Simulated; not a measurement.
## 7Li NMR of paramagnetic LiMnPO4

Aim: the shifts that the unpaired electrons of Mn give to the NMR lines of 7Li, 31P and 17O in LiMnPO4 at 320 K.

Program: an electronic-structure code. Level of theory: DFT, r2SCAN, plane-wave PAW, default files (PAW set soft_2), collinear spin, scalar-relativistic. Results are calculated unless marked as measured.

### Step 1. Set-up

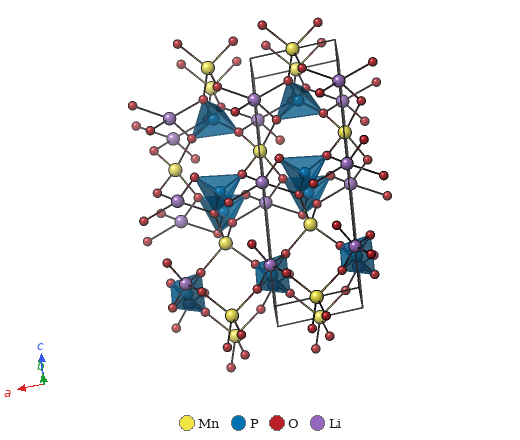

The cell as given, from a free direction (manganese yellow, phosphorus blue, oxygen red, lithium purple). 2×1×1 cells are drawn. Some periodic images of atoms are drawn too.

The cell is a computed entry of the Materials Project; it need not be the form that is stable at ambient conditions. The atoms were relaxed beforehand at this level of theory at fixed cell, with all moments parallel.

### Step 2. All moments parallel

With all Mn moments parallel, the spin density at each nucleus is that of the fully magnetised paramagnet.

Input file input.yaml:

```yaml
crystal:
  lattice:
    - [5.3109171079, 0.0, 0.0]
    - [-2.655458554, 4.5993891329, 0.0]
    - [0.0, 0.0, 13.4487965]
  atoms:
    - { symbol: Mn, position: [0.5, 0.0, 0.0], spin: 5.0 }
    - { symbol: Mn, position: [0.5, 0.5, 0.3333333333], spin: 5.0 }
    - { symbol: Mn, position: [0.0, 0.5, 0.6666666667], spin: 5.0 }
    - { symbol: P, position: [0.5, 0.0, 0.5] }
    - { symbol: P, position: [0.5, 0.5, 0.8333333333] }
    - { symbol: P, position: [0.0, 0.5, 0.1666666667] }
    - { symbol: O, position: [0.7731854771, 0.1811960684, 0.5645837985] }
    - { symbol: O, position: [0.8188039316, 0.2268145229, 0.1020828681] }
    - { symbol: O, position: [0.7731854771, 0.5919894087, 0.7687495348] }
    - { symbol: O, position: [0.8188039316, 0.5919894087, 0.2312504652] }
    - { symbol: O, position: [0.4080105913, 0.2268145229, 0.8979171319] }
    - { symbol: O, position: [0.4080105913, 0.1811960684, 0.4354162015] }
    - { symbol: O, position: [0.5919894087, 0.7731854771, 0.8979171319] }
    - { symbol: O, position: [0.5919894087, 0.8188039316, 0.4354162015] }
    - { symbol: O, position: [0.2268145229, 0.4080105913, 0.7687495348] }
    - { symbol: O, position: [0.1811960684, 0.4080105913, 0.2312504652] }
    - { symbol: O, position: [0.2268145229, 0.8188039316, 0.5645837985] }
    - { symbol: O, position: [0.1811960684, 0.7731854771, 0.1020828681] }
    - { symbol: Li, position: [0.0, 0.0, 0.8333333333] }
    - { symbol: Li, position: [0.0, 0.0, 0.5] }
    - { symbol: Li, position: [0.0, 0.0, 0.1666666667] }
magnetization:
  spin_polarized: true
kpoints:
  mp_grid: { grid: [5, 5, 2] }
scf:
  lower_state_search: "off"
  occupations: { method: fermi_dirac, width: 0.02 }
hamiltonian:
  xc: r2scan
output:
  efg:
    contact_densities: true
    quadrupole_moments_barn: { Mn: 0.33, O: -0.02558, Li: -0.0401 }
  forces: false
  write_density: true
  write_potential: true
  elf: true
  volumetric_format: npy
```

On the command line:

```sh
> dft run input.yaml --threads 4 --pin off --max-ram 16384MiB --backend cpu --events-out ev --progress --plain --runs-dir out
```

Numbers of over 12 decimals in the logs are rounded to 6 here.

Output:

```text
[a pick of lines, long numbers rounded; other set-up, energy and force rows are left out]
Functional definition: r2SCAN
Crystal: 21 atoms, lattice volume = 328.513 Å³
Basis set: ecut = 500 eV, 8353 PW (Γ), exchange–correlation on 160×160×400 points (64 copies of the dense FFT grid, shifted against one another)
Symmetry: 12 space group operations
Magnetic group: BNS 180.167 (UNI 1397), of the structure as read, at distance tolerance 6.9e-5 Å
k-points: 10 of 50
Functional: x = r2scan, c = r2scan; τ floored in thin density (d = 2e-4 eV/Å³)
SCF iter   1: F=-21184.002315 eV  HF=-21470.598899 eV  |F-HF|=2.87e2  |Δ(HF+E_count)|=         —  Δρ=2.12e-1 (↑7.75e-2 ↓2.12e-1)  dr2=3.14e2  dr2_τ=9.58e-1  dr2_m=1.56e1  M=10.025 μB ∫|m|=10.055 μB  β_m=0.30  ethr=3.10e-3  ⟨swp⟩=6.8  Hψ=8880  notcnv=0  defer=67
preconditioner: auto → Kerker (q_TF=auto, 2.370 Å⁻¹)  [metal: Δε(μ)=0.008 eV  Ē_g=14.497 eV  σ=0.020 eV  W_gap=0.09  n_scr=70 (ndim 8)  ℏωp=21.6 eV  f_vac=0.113  D(μ)=20.57/eV (n_scr^D=212)]
SCF iter   2: F=-21435.730526 eV  HF=-21448.103679 eV  |F-HF|=1.24e1  |Δ(HF+E_count)|=    2.25e1  Δρ=4.19e-2 (↑3.90e-2 ↓4.19e-2)  dr2=2.07e1  dr2_τ=8.03e-1  dr2_m=1.63e-1  M=15.000 μB ∫|m|=15.006 μB  β_m=0.30  ethr=3.10e-3  ⟨swp⟩=4.6  Hψ=4624  notcnv=0  defer=339  κ⁻¹=1.0e0(r=1)
preconditioner: auto → Resta (q_TF=auto, 2.370 Å⁻¹)  ε∞=3.0  [insulator: Δε(μ)=3.471 eV  Ē_g=15.420 eV  σ=0.020 eV  W_gap=1.00  n_scr=70 (ndim 8)  ℏωp=21.6 eV  f_vac=0.108  D(μ)=0.00/eV (n_scr^D=0)  ε∞_Penn≈3.0]
SCF iter   3: F=-21443.209988 eV  HF=-21445.006628 eV  |F-HF|=1.80e0  |Δ(HF+E_count)|=    3.10e0  Δρ=2.22e-2 (↑2.08e-2 ↓2.22e-2)  dr2=6.12e0  dr2_τ=8.85e-2  dr2_m=9.36e-2  M=15.000 μB ∫|m|=15.009 μB  β_m=1.20  ethr=3.10e-3  ⟨swp⟩=3.2  Hψ=3859  notcnv=0  defer=336
SCF iter   4: F=-21444.783574 eV  HF=-21444.941547 eV  |F-HF|=1.58e-1  |Δ(HF+E_count)|=   6.51e-2  Δρ=1.39e-2 (↑1.39e-2 ↓1.38e-2)  dr2=2.49e0  dr2_τ=3.09e-2  dr2_m=5.03e-3  M=15.000 μB ∫|m|=15.044 μB  β_m=1.20  ethr=3.10e-3  ⟨swp⟩=3.5  Hψ=3668  notcnv=0  defer=328  κ⁻¹=1.0e0(r=1)
SCF iter   5: F=-21445.377338 eV  HF=-21445.242410 eV  |F-HF|=1.35e-1  |Δ(HF+E_count)|=   3.01e-1  Δρ=7.80e-3 (↑7.80e-3 ↓7.73e-3)  dr2=5.56e-1  dr2_τ=8.45e-3  dr2_m=1.25e-2  M=15.000 μB ∫|m|=15.052 μB  β_m=1.20  ethr=1.77e-3  ⟨swp⟩=3.2  Hψ=3188  notcnv=0  defer=328  κ⁻¹=8.9e-2(r=2)
SCF iter   6: F=-21445.449000 eV  HF=-21445.397523 eV  |F-HF|=5.15e-2  |Δ(HF+E_count)|=   1.55e-1  Δρ=4.59e-3 (↑4.59e-3 ↓3.66e-3)  dr2=1.56e-1  dr2_τ=2.25e-3  dr2_m=6.69e-3  M=15.000 μB ∫|m|=15.045 μB  β_m=1.20  ethr=3.95e-4  ⟨swp⟩=3.8  Hψ=3103  notcnv=0  defer=328  κ⁻¹=5.9e-2(r=3)
SCF iter   7: F=-21445.456705 eV  HF=-21445.452833 eV  |F-HF|=3.87e-3  |Δ(HF+E_count)|=   5.53e-2  Δρ=1.68e-3 (↑1.68e-3 ↓1.61e-3)  dr2=4.32e-2  dr2_τ=5.01e-4  dr2_m=8.37e-5  M=15.000 μB ∫|m|=15.037 μB  β_m=1.20  ethr=1.11e-4  ⟨swp⟩=3.2  Hψ=3330  notcnv=0  defer=328  κ⁻¹=4.0e-3(r=4)
SCF iter   8: F=-21445.464036 eV  HF=-21445.458402 eV  |F-HF|=5.63e-3  |Δ(HF+E_count)|=   5.57e-3  Δρ=7.46e-4 (↑7.08e-4 ↓7.46e-4)  dr2=5.90e-3  dr2_τ=1.09e-4  dr2_m=3.54e-4  M=15.000 μB ∫|m|=15.036 μB  β_m=1.20  ethr=3.06e-5  ⟨swp⟩=3.8  Hψ=3121  notcnv=0  defer=328  κ⁻¹=1.7e-3(r=5)
SCF iter   9: F=-21445.464772 eV  HF=-21445.461416 eV  |F-HF|=3.36e-3  |Δ(HF+E_count)|=   3.01e-3  Δρ=5.18e-4 (↑4.96e-4 ↓5.18e-4)  dr2=1.88e-3  dr2_τ=5.45e-5  dr2_m=4.76e-6  M=15.000 μB ∫|m|=15.037 μB  β_m=1.20  ethr=4.19e-6  ⟨swp⟩=2.2  Hψ=3125  notcnv=0  defer=328  κ⁻¹=1.7e-4(r=6)
SCF iter  10: F=-21445.465192 eV  HF=-21445.464434 eV  |F-HF|=7.58e-4  |Δ(HF+E_count)|=   3.02e-3  Δρ=2.00e-4 (↑2.00e-4 ↓1.95e-4)  dr2=3.44e-4  dr2_τ=8.16e-6  dr2_m=2.37e-6  M=15.000 μB ∫|m|=15.037 μB  β_m=1.20  ethr=1.33e-6  ⟨swp⟩=3.0  Hψ=3521  notcnv=0  defer=328  κ⁻¹=7.4e-5(r=7)
SCF iter  11: F=-21445.465234 eV  HF=-21445.465280 eV  |F-HF|=4.53e-5  |Δ(HF+E_count)|=   8.46e-4  Δρ=9.26e-5 (↑9.26e-5 ↓6.34e-5)  dr2=5.51e-5  dr2_τ=1.25e-6  dr2_m=3.27e-6  M=15.000 μB ∫|m|=15.037 μB  β_m=1.20  ethr=2.44e-7  ⟨swp⟩=2.5  Hψ=3454  notcnv=0  defer=328  κ⁻¹=7.1e-6(r=8)
SCF iter  12: F=-21445.465148 eV  HF=-21445.465150 eV  |F-HF|=2.44e-6  |Δ(HF+E_count)|=   1.30e-4  Δρ=5.21e-5 (↑5.21e-5 ↓4.35e-5)  dr2=2.20e-5  dr2_τ=4.30e-7  dr2_m=2.58e-7  M=15.000 μB ∫|m|=15.037 μB  β_m=1.20  ethr=3.91e-8  ⟨swp⟩=2.2  Hψ=3000  notcnv=0  defer=328  κ⁻¹=1.8e-6(r=8)
SCF iter  13: F=-21445.465156 eV  HF=-21445.465150 eV  |F-HF|=5.30e-6  |Δ(HF+E_count)|=   8.65e-8  Δρ=1.58e-5 (↑1.51e-5 ↓1.58e-5)  dr2=2.80e-6  dr2_τ=5.77e-8  dr2_m=5.53e-8  M=15.000 μB ∫|m|=15.037 μB  β_m=1.20  ethr=1.56e-8  ⟨swp⟩=2.3  Hψ=3153  notcnv=0  defer=328  κ⁻¹=5.0e-6(r=8)
SCF iter  14: F=-21445.465157 eV  HF=-21445.465156 eV  |F-HF|=8.04e-7  |Δ(HF+E_count)|=   5.72e-6  Δρ=1.08e-5 (↑1.08e-5 ↓7.06e-6)  dr2=6.65e-7  dr2_τ=9.07e-9  dr2_m=3.62e-8  M=15.000 μB ∫|m|=15.037 μB  β_m=1.20  ethr=1.98e-9  ⟨swp⟩=2.4  Hψ=3149  notcnv=0  defer=328  κ⁻¹=2.0e-6(r=8)
SCF iter  15: F=-21445.465157 eV  HF=-21445.465156 eV  |F-HF|=4.06e-7  |Δ(HF+E_count)|=   4.52e-7  Δρ=7.51e-6 (↑7.51e-6 ↓4.72e-6)  dr2=3.14e-7  dr2_τ=3.91e-9  dr2_m=1.35e-8  M=15.000 μB ∫|m|=15.037 μB  β_m=1.20  ethr=4.71e-10  ⟨swp⟩=2.5  Hψ=2679  notcnv=0  defer=328  κ⁻¹=1.4e-6(r=8)
[...]
atom   3  Mn V_zz =    -4.416472   η = 0.5582   by run symmetry: allowed   C_q = -35.2406 MHz
            electrostatic potential = -3023.246650 V   contact ρ = 87686.054995 e/Å³   contact ρ_s (e/Å³): all electrons -3.764519, valence +6.512266
  atom   4  P  V_zz =    +0.749815   η = 0.8623   by run symmetry: allowed
            electrostatic potential = -1485.631173 V   contact ρ = 15981.993621 e/Å³   contact ρ_s (e/Å³): all electrons +0.780057, valence +0.747853
  atom   5  P  V_zz =    +0.749815   η = 0.8623   by run symmetry: allowed
            electrostatic potential = -1485.631173 V   contact ρ = 15981.993616 e/Å³   contact ρ_s (e/Å³): all electrons +0.780058, valence +0.747853
  atom   6  P  V_zz =    +0.749815   η = 0.8623   by run symmetry: allowed
            electrostatic potential = -1485.631173 V   contact ρ = 15981.993616 e/Å³   contact ρ_s (e/Å³): all electrons +0.780058, valence +0.747853
  atom   7  O  V_zz =    +9.760196   η = 0.1464   by run symmetry: allowed   C_q = -6.0369 MHz
            electrostatic potential = -617.902731 V   contact ρ = 2150.301894 e/Å³   contact ρ_s (e/Å³): all electrons +0.562176, valence +0.622242
  atom   8  O  V_zz =    +9.760196   η = 0.1464   by run symmetry: allowed   C_q = -6.0369 MHz
            electrostatic potential = -617.902731 V   contact ρ = 2150.301894 e/Å³   contact ρ_s (e/Å³): all electrons +0.562176, valence +0.622242
  atom   9  O  V_zz =    +9.760196   η = 0.1464   by run symmetry: allowed   C_q = -6.0369 MHz
            electrostatic potential = -617.902731 V   contact ρ = 2150.301894 e/Å³   contact ρ_s (e/Å³): all electrons +0.562176, valence +0.622242
  atom  10  O  V_zz =    +9.760196   η = 0.1464   by run symmetry: allowed   C_q = -6.0369 MHz
            electrostatic potential = -617.902731 V   contact ρ = 2150.301894 e/Å³   contact ρ_s (e/Å³): all electrons +0.562176, valence +0.622242
  atom  11  O  V_zz =    +9.760196   η = 0.1464   by run symmetry: allowed   C_q = -6.0369 MHz
            electrostatic potential = -617.902731 V   contact ρ = 2150.301894 e/Å³   contact ρ_s (e/Å³): all electrons +0.562176, valence +0.622242
  atom  12  O  V_zz =    +9.760196   η = 0.1464   by run symmetry: allowed   C_q = -6.0369 MHz
            electrostatic potential = -617.902731 V   contact ρ = 2150.301894 e/Å³   contact ρ_s (e/Å³): all electrons +0.562176, valence +0.622242
  atom  13  O  V_zz =    +9.760196   η = 0.1464   by run symmetry: allowed   C_q = -6.0369 MHz
            electrostatic potential = -617.902731 V   contact ρ = 2150.301894 e/Å³   contact ρ_s (e/Å³): all electrons +0.562176, valence +0.622242
  atom  14  O  V_zz =    +9.760196   η = 0.1464   by run symmetry: allowed   C_q = -6.0369 MHz
            electrostatic potential = -617.902731 V   contact ρ = 2150.301894 e/Å³   contact ρ_s (e/Å³): all electrons +0.562176, valence +0.622242
  atom  15  O  V_zz =    +9.760196   η = 0.1464   by run symmetry: allowed   C_q = -6.0369 MHz
            electrostatic potential = -617.902731 V   contact ρ = 2150.301894 e/Å³   contact ρ_s (e/Å³): all electrons +0.562176, valence +0.622242
  atom  16  O  V_zz =    +9.760196   η = 0.1464   by run symmetry: allowed   C_q = -6.0369 MHz
            electrostatic potential = -617.902731 V   contact ρ = 2150.301894 e/Å³   contact ρ_s (e/Å³): all electrons +0.562176, valence +0.622242
  atom  17  O  V_zz =    +9.760196   η = 0.1464   by run symmetry: allowed   C_q = -6.0369 MHz
            electrostatic potential = -617.902731 V   contact ρ = 2150.301894 e/Å³   contact ρ_s (e/Å³): all electrons +0.562176, valence +0.622242
  atom  18  O  V_zz =    +9.760196   η = 0.1464   by run symmetry: allowed   C_q = -6.0369 MHz
            electrostatic potential = -617.902731 V   contact ρ = 2150.301894 e/Å³   contact ρ_s (e/Å³): all electrons +0.562176, valence +0.622242
  atom  19  Li V_zz =    -0.184550   η = 0.0089   by run symmetry: allowed   C_q = +0.1789 MHz
            electrostatic potential = -166.010246 V   contact ρ = 93.979262 e/Å³   contact ρ_s (e/Å³): all electrons -0.000226, valence -0.000453
  atom  20  Li V_zz =    -0.184550   η = 0.0089   by run symmetry: allowed   C_q = +0.1789 MHz
            electrostatic potential = -166.010246 V   contact ρ = 93.979269 e/Å³   contact ρ_s (e/Å³): all electrons -0.000224, valence -0.000453
  atom  21  Li V_zz =    -0.184550   η = 0.0089   by run symmetry: allowed   C_q = +0.1789 MHz
            electrostatic potential = -166.010246 V   contact ρ = 93.979262 e/Å³   contact ρ_s (e/Å³): all electrons -0.000226, valence -0.000453
--- Band table (eV; the first three rows and the last of 20) ---
  k-point 0 ↑: bands = ["-80.8053", "-80.8053", "-80.8053", "-48.3619", "-48.3619", "-48.3619", "-48.3073", "-48.3073", "-48.3073", "-48.2502", "-48.2502", "-48.2502", "-42.9782", "-42.9781", "-42.9781", "-19.5477", "-19.5128", "-19.5128", "-17.2795", "-17.2795", "-17.2781", "-16.9938", "-16.9938", "-16.9278", "-16.8031", "-16.8021", "-16.8021", "-6.6510", "-6.3449", "-6.3449", "-4.1401", "-4.1401", "-4.1221", "-3.89 [...]
  k-point 1 ↑: bands = ["-80.8053", "-80.8053", "-80.8053", "-48.3619", "-48.3619", "-48.3619", "-48.3073", "-48.3073", "-48.3073", "-48.2502", "-48.2502", "-48.2502", "-42.9782", "-42.9782", "-42.9781", "-19.5363", "-19.5363", "-19.5008", "-17.2800", "-17.2786", "-17.2786", "-17.0161", "-16.9497", "-16.9497", "-16.8028", "-16.8028", "-16.8018", "-6.5558", "-6.5558", "-6.2253", "-4.1444", "-4.1292", "-4.1292", "-4.00 [...]
  k-point 2 ↑: bands = ["-80.8053", "-80.8053", "-80.8053", "-48.3619", "-48.3619", "-48.3619", "-48.3073", "-48.3073", "-48.3073", "-48.2502", "-48.2502", "-48.2502", "-42.9782", "-42.9781", "-42.9781", "-19.5347", "-19.5112", "-19.5014", "-17.3062", "-17.2968", "-17.2813", "-16.9785", "-16.9670", "-16.9195", "-16.8340", "-16.8193", "-16.8106", "-6.5442", "-6.3222", "-6.2790", "-4.2489", "-4.2361", "-4.1201", "-3.85 [...]
  k-point 9 ↓: bands = ["-74.3706", "-74.3706", "-74.3706", "-42.9773", "-42.9773", "-42.9773", "-41.9772", "-41.9772", "-41.9772", "-41.9117", "-41.9117", "-41.9116", "-41.8343", "-41.8343", "-41.8343", "-19.4069", "-19.4053", "-19.3868", "-17.2394", "-17.2294", "-17.1894", "-16.8599", "-16.8283", "-16.8087", "-16.7665", "-16.7536", "-16.7334", "-6.0700", "-6.0700", "-5.9667", "-4.1471", "-4.1336", "-3.8421", "-3.64 [...]
[key lines of the parts left out:]
SCF converged after 16 iterations
Magnetization: 15.0000 μB (78.0000 up, 63.0000 down)
Free energy (F): -21445.465157 eV
Fermi energy:    4.553027 eV
```

It took 79 s on 4 threads of Arm Neoverse V1, shared host; peak memory 2 GiB.

The cell holds 15.00 μB on 3 Mn, so S = 2.50. The contact field is B = (2μ₀/3) μB ρ_s, 7.769 T for 1 e/Å³, and A_iso = γB/(2πS) sums over all ions. The valence part leaves out the polarisation of the shells that the files keep in the core (H has none; for Li and Na most or all inner electrons count as valence):

```
site  atom  atoms in cell                     links to Mn  field (T)  valence part (T)  A_iso (MHz)
  Li    19              3  4 Mn through links of 115° (4)   -0.00175          -0.00352      -0.0116
   P     4              3  4 Mn through links of 151° (4)       6.06              5.81         41.8
   O     7             12        bonded to 1 Mn at 2.04 Å       4.37              4.83        -10.1
```

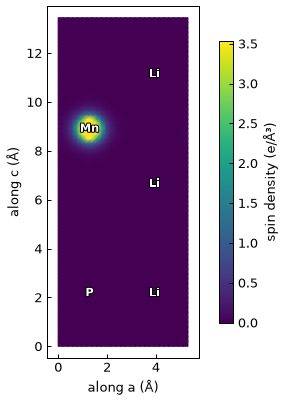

Spin density in the ac plane at fractional y = 0.000, with atoms of Mn and P and Li within 0.2 Å of it. The map starts off the cell's origin, so that atoms lie inside it.

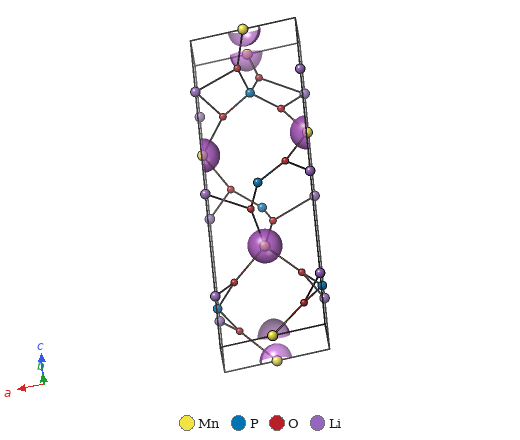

Surface of spin density = 0.57 e/Å³, which holds about 70 % of the integral of its size. Bonds to atoms that aren't drawn are left out.

(Continued in part 2 of 2.)

[Logs are printed without paths, hosts, clocks, repeated set-up lines and the standing remarks that a program may print on its own settings, such as how far it seeks lower states.]

[Hosts, paths, dates, database ids (printed as entryN), source tags and the programs' standing remarks are cut or masked in the printed files.]
